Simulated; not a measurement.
# Monte Carlo simulation of the spins in FeO

FeO, triclinic, space group P1̄ (No. 2); a = 3.049 Å, b = 3.084 Å, c = 5.275 Å, α = 87.0°, β = 88.5° and γ = 60.4°. Classical Heisenberg spins (512 of them), simulated by Monte Carlo with exchange couplings computed with PBEsol with a Hubbard term (U − J = 4.5 eV on Fe, a chosen value on which the result depends).

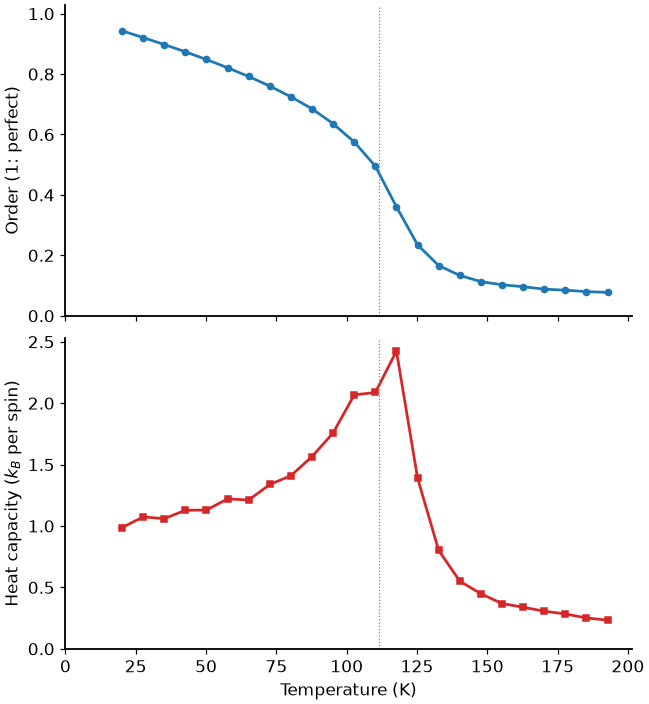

The heat capacity peaks near 111 K, where the antiferromagnetic order breaks down; the grid of temperatures makes this uncertain by some 8 K. Mean-field theory with the same couplings puts the transition at 167 K, about 50 % higher, because it leaves out the fluctuations of neighbouring spins. Couplings and temperature belong to the order that was computed; the real material may order differently. Above the peak a little order remains because the simulated piece of crystal is finite, and the scatter of the points is statistical. Towards low temperature the heat capacity tends to one k_B per spin, not to zero: the spins are classical vectors.

Whether FeO takes this structure at room conditions isn't tested here.

Cost of the run (SCF, exchange couplings and bands, from a saved state, PBEsol+U, spin-polarised, FeO, 4 atoms, k-mesh 10×10×6, cutoff 420 eV): 8.5 min of wall time on 4 threads of Intel Xeon 6975P-C (Granite Rapids), shared host. The earlier runs whose files it reads are not counted.
